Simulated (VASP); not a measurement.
**Run report: CdTe, single-point calculation (part 1 of 3)**

The run: single-point calculation of CdTe (F-43m, 36 atoms in the cell). Method and program: Kohn-Sham DFT of a periodic cell, LDA, VASP PAW LDA potentials, recommended, no spin polarisation (VASP 6.6.1).

The structure derives from an entry of the Crystallography Open Database. It belongs to a series of runs on one base structure; here: grid = ENCUT=400 dk=0.45 cell=3x3x2 ISMEAR=0 SIGMA=0.05 LREAL=Auto EDIFF=1e-06.

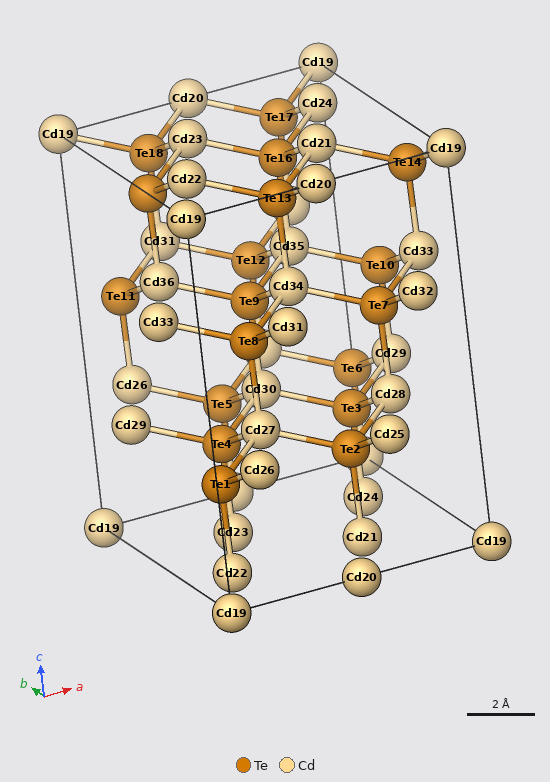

Fig. 1: The input geometry (ball-and-stick view of the reduced cell, seen slightly off an axis; atoms are numbered from 1 in the order of the input). An atom can appear more than once, as a periodic image.

INCAR:
```
SYSTEM = CdTe
PREC = Accurate
ENCUT = 400
EDIFF = 1E-6
ISMEAR = 0
SIGMA = 0.05
LREAL = Auto
LASPH = .TRUE.
NELM = 120
ALGO = Fast
ISIF = 2
LWAVE = .FALSE.
LCHARG = .FALSE.
NBANDS = 174
NCORE = 1
KPAR = 2
```

KPOINTS:
```
regular mesh
0
G
  2 2 2
  0 0 0
```

POSCAR:
```
CdTe
1.0
    0.0000000000      9.6150000000      9.6150000000
    9.6150000000      0.0000000000      9.6150000000
    6.4100000000      6.4100000000      0.0000000000
Te Cd
18 18
Direct
    0.2500000000      0.2500000000      0.3750000000
    0.2500000000      0.2500000000      0.8750000000
    0.2500000000      0.5833333333      0.3750000000
    0.2500000000      0.5833333333      0.8750000000
    0.2500000000      0.9166666667      0.3750000000
    0.2500000000      0.9166666667      0.8750000000
    0.5833333333      0.2500000000      0.3750000000
    0.5833333333      0.2500000000      0.8750000000
    0.5833333333      0.5833333333      0.3750000000
    0.5833333333      0.5833333333      0.8750000000
    0.5833333333      0.9166666667      0.3750000000
    0.5833333333      0.9166666667      0.8750000000
    0.9166666667      0.2500000000      0.3750000000
    0.9166666667      0.2500000000      0.8750000000
    0.9166666667      0.5833333333      0.3750000000
    0.9166666667      0.5833333333      0.8750000000
    0.9166666667      0.9166666667      0.3750000000
    0.9166666667      0.9166666667      0.8750000000
    0.0000000000      0.0000000000      0.0000000000
    0.0000000000      0.0000000000      0.5000000000
    0.0000000000      0.3333333333      0.0000000000
    0.0000000000      0.3333333333      0.5000000000
    0.0000000000      0.6666666667      0.0000000000
    0.0000000000      0.6666666667      0.5000000000
    0.3333333333      0.0000000000      0.0000000000
    0.3333333333      0.0000000000      0.5000000000
    0.3333333333      0.3333333333      0.0000000000
    0.3333333333      0.3333333333      0.5000000000
    0.3333333333      0.6666666667      0.0000000000
    0.3333333333      0.6666666667      0.5000000000
    0.6666666667      0.0000000000      0.0000000000
    0.6666666667      0.0000000000      0.5000000000
    0.6666666667      0.3333333333      0.0000000000
    0.6666666667      0.3333333333      0.5000000000
    0.6666666667      0.6666666667      0.0000000000
    0.6666666667      0.6666666667      0.5000000000
```

Command:
```bash
cat potpaw_LDA.64/Te/POTCAR potpaw_LDA.64/Cd/POTCAR > POTCAR
mpirun -np 4 vasp_std > vasp.out
```

OSZICAR:
```
N       E                     dE             d eps       ncg     rms          rms(c)
DAV:   1     0.201769441239E+04    0.20177E+04   -0.12685E+05  2088   0.133E+03
DAV:   2     0.310893328329E+02   -0.19866E+04   -0.19558E+04  2346   0.352E+02
DAV:   3    -0.109860049327E+03   -0.14095E+03   -0.14046E+03  2234   0.936E+01
DAV:   4    -0.112967767616E+03   -0.31077E+01   -0.30971E+01  2400   0.119E+01
DAV:   5    -0.113041050356E+03   -0.73283E-01   -0.73224E-01  2338   0.170E+00    0.256E+01
RMM:   6    -0.108984870799E+03    0.40562E+01   -0.11288E+01  2088   0.796E+00    0.198E+01
RMM:   7    -0.108675855237E+03    0.30902E+00   -0.65756E+00  2133   0.364E+00    0.435E+00
RMM:   8    -0.108608499762E+03    0.67355E-01   -0.51940E-01  2200   0.163E+00    0.194E+00
RMM:   9    -0.108594129545E+03    0.14370E-01   -0.86549E-02  2227   0.499E-01    0.112E+00
RMM:  10    -0.108593397595E+03    0.73195E-03   -0.12742E-02  2270   0.222E-01    0.300E-01
RMM:  11    -0.108593676451E+03   -0.27886E-03   -0.45327E-03  2236   0.119E-01    0.947E-02
RMM:  12    -0.108593625429E+03    0.51021E-04   -0.73699E-04  2332   0.550E-02    0.845E-02
RMM:  13    -0.108593639344E+03   -0.13915E-04   -0.37407E-04  2241   0.294E-02    0.470E-02
RMM:  14    -0.108593649644E+03   -0.10300E-04   -0.76775E-05  2226   0.131E-02    0.555E-02
RMM:  15    -0.108593626392E+03    0.23252E-04   -0.15031E-04  2513   0.144E-02    0.240E-02
RMM:  16    -0.108593626262E+03    0.12929E-06   -0.39268E-06  1542   0.424E-03
   1 F= -.10859363E+03 E0= -.10859363E+03  d E =-.884523E-11
```

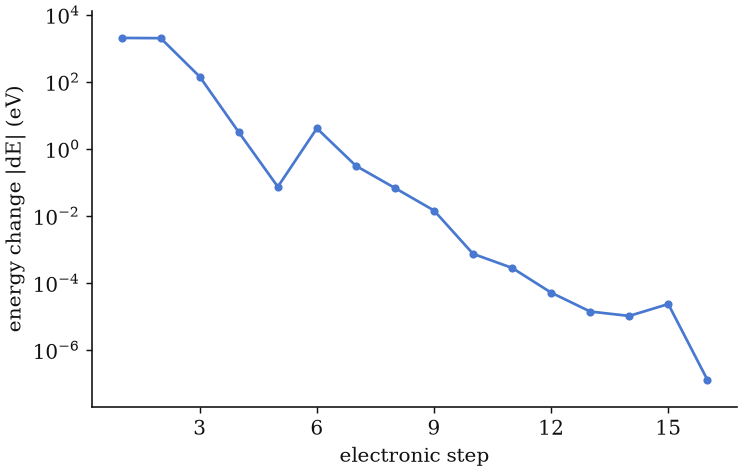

Fig. 2: Convergence of the self-consistent field: energy change |dE| against the electronic step. It takes 16 electronic steps. The density is held fixed in the first few steps, and dE rises again when its update begins.

Parts of OUTCAR:
```
SYSTEM = CdTe
   PREC = Accurate
   ENCUT = 400
   EDIFF = 1E-6
   ISMEAR = 0
   LREAL = Auto
   LASPH = .TRUE.
   NELM = 120
   ISIF = 2

 Found      6 irreducible k-points:

 Following reciprocal coordinates:
            Coordinates               Weight
  0.000000  0.000000  0.000000      1.000000
  0.500000  0.000000  0.000000      2.000000
  0.500000  0.500000  0.000000      1.000000
  0.000000  0.000000  0.500000      1.000000
  0.500000  0.000000  0.500000      2.000000
  0.500000  0.500000  0.500000      1.000000
   k-points           NKPTS =      6   k-points in BZ     NKDIM =      6   number of bands    NBANDS=    174
   number of dos      NEDOS =    301   number of ions     NIONS =     36
   total plane-waves  NPLWV = 486000
   dimension x,y,z NGX =    90 NGY =   90 NGZ =   60
   dimension x,y,z NGXF=   180 NGYF=  180 NGZF=  120
   ions per type =              18  18
   NGX,Y,Z   is equivalent  to a cutoff of  11.00, 11.00, 11.00 a.u.
   NGXF,Y,Z  is equivalent  to a cutoff of  22.01, 22.01, 22.01 a.u.
 SYSTEM =  CdTe
   PREC   = accura    normal or accurate (medium, high low for compatibility)
   ISTART =      0    job   : 0-new  1-cont  2-samecut
   ICHARG =      2    charge: 1-file 2-atom 10-const
   ISPIN  =      1    spin polarized calculation?
   LNONCOLLINEAR =      F non collinear calculations
   LSORBIT =      F    spin-orbit coupling
   LASPH  =      T    aspherical Exc in radial PAW
   ENCUT  =  400.0 eV  29.40 Ry    5.42 a.u.  22.17 22.17 14.78*2*pi/ulx,y,z
   NELM   =    120;   NELMIN=  2; NELMDL= -5     # of ELM steps
   EDIFF  = 0.1E-05   stopping-criterion for ELM
   LREAL  =      T    real-space projection
   EDIFFG = 0.1E-04   stopping-criterion for IOM
   NSW    =      0    number of steps for IOM
   IBRION =     -1    ionic relax: 0-MD 1-quasi-New 2-CG
   NFREE  =      0    steps in history (QN), initial steepest desc. (CG)
   ISIF   =      2    stress and relaxation
   ISYM   =      2    0-nonsym 1-usesym 2-fastsym
   POTIM  = 0.5000    time-step for ionic-motion
   TEBEG  =    0.0;   TEEND  =   0.0 temperature during run
   PSTRESS=    0.0 pullay stress
   NELECT =     324.0000    total number of electrons
   NUPDOWN=      -1.0000    fix difference up-down
   EMIN   =  10.00;   EMAX   =-10.00  energy-range for DOS
   EFERMI =   0.00;   METHOD = LEGACY
   ISMEAR =     0;   SIGMA  =   0.05  broadening in eV -4-tet -1-fermi 0-gaus
   EFERMI_NEDOS =   21; number of points for ismear=-14 and -15
   IALGO  =     68    algorithm
   IMIX   =      4    mixing-type and parameters
     AMIX     =   0.40;   BMIX     =  1.00
     AMIX_MAG =   1.60;   BMIX_MAG =  1.00
  volume/ion in A,a.u.               =      32.92       222.17
  Fermi-wavevector in a.u.,A,eV,Ry     =   1.062497  2.007828 15.359610  1.128899
  Thomas-Fermi vector in A             =   2.197950
   LORBIT       =      0    0 simple, 1 ext, 2 COOP (PROOUT), +10 PAW based schemes
   GGA     = CA    functional components
   LHFCALC =     F    Hartree Fock is set to
   AEXX    =    0.0000 exact exchange contribution
   IVDW    =     0    specifies the selected vdW correction
   LEPSILON=     F    determine dielectric tensor
   LRPA    =     F    only Hartree local field effects (RPA)
 non-spin polarized calculation
 RMM-DIIS sequential band-by-band and
 Gauss-broadening in eV      SIGMA  =   0.05
  energy-cutoff  :      400.00
  volume of cell :     1185.19
 maximum number of plane-waves:     21554
 NGX is ok and might be reduce to    90
   NGX = 45   NGY = 45   NGZ = 29

 number of electron     324.0000195 magnetization

 Free energy of the ion-electron system (eV)
  ---------------------------------------------------
  ext. energy  EPLUGINS =         0.00000000
  ---------------------------------------------------
  free energy    TOTEN  =      -108.59362626 eV

  energy without entropy =     -108.59362626  energy(sigma->0) =     -108.59362626

 E-fermi :   2.7028     XC(G=0):  -9.0878     alpha+bet : -7.7343

 val. band max:        2.4755728927   @ k =   0.0000   0.0000   0.0000
 cond. band min:       3.1214448149   @ k =   0.0000   0.0000   0.0000
 fundamental gap:      0.6458719222
 Fermi energy:         2.7027737219

 k-point     1 :       0.0000    0.0000    0.0000
  band No.  band energies     occupation
      1      -8.9613      2.00000
      2      -8.6323      2.00000
      3      -8.6323      2.00000
      4      -8.6323      2.00000
      5      -8.6323      2.00000
      6      -8.5282      2.00000
      7      -8.5282      2.00000
      8      -8.5268      2.00000
      9      -8.5268      2.00000
     10      -8.5243      2.00000
     11      -8.4257      2.00000
     12      -8.4257      2.00000
     13      -8.4257      2.00000
     14      -8.4257      2.00000
     15      -8.4252      2.00000
     16      -8.4252      2.00000
     17      -8.4252      2.00000
     18      -8.4252      2.00000
     19      -5.9455      2.00000
     20      -5.9443      2.00000
     21      -5.9440      2.00000
     22      -5.8876      2.00000
     23      -5.8876      2.00000
     24      -5.8876      2.00000
     25      -5.8876      2.00000
     26      -5.8872      2.00000
     27      -5.8872      2.00000
     28      -5.8872      2.00000
     29      -5.8872      2.00000
     30      -5.8749      2.00000
     31      -5.8741      2.00000
     32      -5.8611      2.00000
     33      -5.8611      2.00000
     34      -5.8605      2.00000
     35      -5.8605      2.00000
     36      -5.8341      2.00000
     37      -5.8341      2.00000
     38      -5.8311      2.00000
     39      -5.8311      2.00000
     40      -5.8137      2.00000
     41      -5.8137      2.00000
     42      -5.8126      2.00000
     43      -5.8126      2.00000
     44      -5.8126      2.00000
     45      -5.8126      2.00000
     46      -5.8125      2.00000
     47      -5.8125      2.00000
     48      -5.8111      2.00000
     49      -5.8111      2.00000
     50      -5.8086      2.00000
     51      -5.8086      2.00000
     52      -5.7873      2.00000
     53      -5.7873      2.00000
     54      -5.7873      2.00000
     55      -5.7873      2.00000
     56      -5.7652      2.00000
     57      -5.7652      2.00000
     58      -5.7316      2.00000
     59      -5.7316      2.00000
     60      -5.7316      2.00000
     61      -5.7316      2.00000
     62      -5.6885      2.00000
     63      -5.6885      2.00000
     64      -5.6832      2.00000
     65      -5.6832      2.00000
     66      -5.6596      2.00000
     67      -5.6596      2.00000
     68      -5.6590      2.00000
     69      -5.6590      2.00000
     70      -5.6564      2.00000
     71      -5.6550      2.00000
     72      -5.6536      2.00000
     73      -5.6536      2.00000
     74      -5.6531      2.00000
     75      -5.6531      2.00000
     76      -5.6531      2.00000
     77      -5.6531      2.00000
     78      -5.6515      2.00000
     79      -5.6515      2.00000
     80      -5.6515      2.00000
     81      -5.6515      2.00000
     82      -5.6501      2.00000
     83      -5.6501      2.00000
     84      -5.6457      2.00000
     85      -5.6450      2.00000
     86      -5.6316      2.00000
     87      -5.6316      2.00000
     88      -5.6316      2.00000
     89      -5.6316      2.00000
     90      -5.6295      2.00000
     91      -5.6295      2.00000
     92      -5.5631      2.00000
     93      -5.5631      2.00000
     94      -5.5631      2.00000
     95      -5.5631      2.00000
     96      -5.4650      2.00000
     97      -5.4650      2.00000
     98      -5.3519      2.00000
     99      -5.3519      2.00000
    100      -5.2815      2.00000
    101      -5.1873      2.00000
    102      -5.1873      2.00000
    103      -5.1873      2.00000
    104      -5.1873      2.00000
    105      -5.1162      2.00000
    106      -5.1162      2.00000
    107      -5.1146      2.00000
    108      -5.1146      2.00000
    109      -2.2228      2.00000
    110      -1.9433      2.00000
    111      -1.9433      2.00000
    112      -1.9012      2.00000
    113      -1.9012      2.00000
    114      -1.8539      2.00000
    115      -1.8539      2.00000
    116      -1.8539      2.00000
    117      -1.8539      2.00000
    118      -1.7047      2.00000
    119      -1.7047      2.00000
    120      -1.3157      2.00000
    121      -1.3157      2.00000
    122      -1.3157      2.00000
    123      -1.3157      2.00000
    124      -1.1814      2.00000
    125      -1.1814      2.00000
    126      -0.3433      2.00000
    127      -0.3433      2.00000
    128      -0.0983      2.00000
    129      -0.0983      2.00000
    130       0.1441      2.00000
    131       0.1441      2.00000
    132       0.1441      2.00000
    133       0.1441      2.00000
    134       0.5440      2.00000
    135       0.5440      2.00000
    136       0.7143      2.00000
    137       0.7143      2.00000
    138       0.7143      2.00000
    139       0.7143      2.00000
    140       0.7403      2.00000
    141       0.7403      2.00000
    142       0.8555      2.00000
    143       0.8555      2.00000
    144       0.8571      2.00000
    145       0.8571      2.00000
    146       1.0470      2.00000
    147       1.0470      2.00000
    148       1.6090      2.00000
    149       1.6090      2.00000
    150       1.6355      2.00000
    151       1.6358      2.00000
    152       1.8127      2.00000
    153       1.8127      2.00000
    154       1.8127      2.00000
    155       1.8127      2.00000
    156       1.8147      2.00000
    157       1.8147      2.00000
    158       1.8147      2.00000
    159       1.8147      2.00000
    160       2.4730      2.00000
    161       2.4736      2.00000
    162       2.4756      2.00000
    163       3.1214      0.00000
    164       4.1590      0.00000
    165       4.2748      0.00000
    166       4.2748      0.00000
    167       4.2748      0.00000
    168       4.2748      0.00000
    169       5.0239      0.00000
    170       5.0315      0.00000
    171       5.1270      0.00000
    172       5.1293      0.00000
    173       5.1426      0.00000
    174       5.1738      0.00000

 k-point     2 :       0.5000    0.0000    0.0000
  band No.  band energies     occupation
      1      -8.8520      2.00000
      2      -8.8520      2.00000
      3      -8.6341      2.00000
      4      -8.6341      2.00000
      5      -8.5269      2.00000
      6      -8.5269      2.00000
      7      -8.5244      2.00000
      8      -8.4933      2.00000
      9      -8.4933      2.00000
     10      -8.4918      2.00000
     11      -8.4918      2.00000
     12      -8.4918      2.00000
     13      -8.4918      2.00000
     14      -8.4252      2.00000
     15      -8.4252      2.00000
     16      -8.3927      2.00000
     17      -8.3927      2.00000
     18      -8.3912      2.00000
     19      -5.9235      2.00000
     20      -5.9235      2.00000
     21      -5.9230      2.00000
     22      -5.9230      2.00000
     23      -5.8758      2.00000
     24      -5.8758      2.00000
     25      -5.8741      2.00000
     26      -5.8738      2.00000
     27      -5.8617      2.00000
     28      -5.8617      2.00000
     29      -5.8602      2.00000
     30      -5.8602      2.00000
     31      -5.8601      2.00000
     32      -5.8601      2.00000
     33      -5.8598      2.00000
     34      -5.8598      2.00000
     35      -5.8598      2.00000
     36      -5.8598      2.00000
     37      -5.8597      2.00000
     38      -5.8597      2.00000
     39      -5.8453      2.00000
     40      -5.8453      2.00000
     41      -5.8451      2.00000
     42      -5.8451      2.00000
     43      -5.8387      2.00000
     44      -5.8387      2.00000
     45      -5.8309      2.00000
     46      -5.8309      2.00000
     47      -5.8130      2.00000
     48      -5.8130      2.00000
     49      -5.8005      2.00000
     50      -5.8005      2.00000
     51      -5.7970      2.00000
     52      -5.7970      2.00000
     53      -5.7870      2.00000
     54      -5.7870      2.00000
     55      -5.7786      2.00000
     56      -5.7613      2.00000
     57      -5.7606      2.00000
     58      -5.7327      2.00000
     59      -5.7327      2.00000
     60      -5.7192      2.00000
     61      -5.7192      2.00000
     62      -5.7094      2.00000
     63      -5.7094      2.00000
     64      -5.7039      2.00000
     65      -5.7039      2.00000
     66      -5.6746      2.00000
     67      -5.6746      2.00000
     68      -5.6745      2.00000
     69      -5.6745      2.00000
     70      -5.6602      2.00000
     71      -5.6602      2.00000
     72      -5.6589      2.00000
     73      -5.6589      2.00000
     74      -5.6576      2.00000
     75      -5.6576      2.00000
     76      -5.6561      2.00000
     77      -5.6561      2.00000
     78      -5.6464      2.00000
     79      -5.6448      2.00000
     80      -5.6425      2.00000
     81      -5.6425      2.00000
     82      -5.6425      2.00000
     83      -5.6425      2.00000
     84      -5.6425      2.00000
     85      -5.6425      2.00000
     86      -5.6418      2.00000
     87      -5.6418      2.00000
     88      -5.6400      2.00000
```
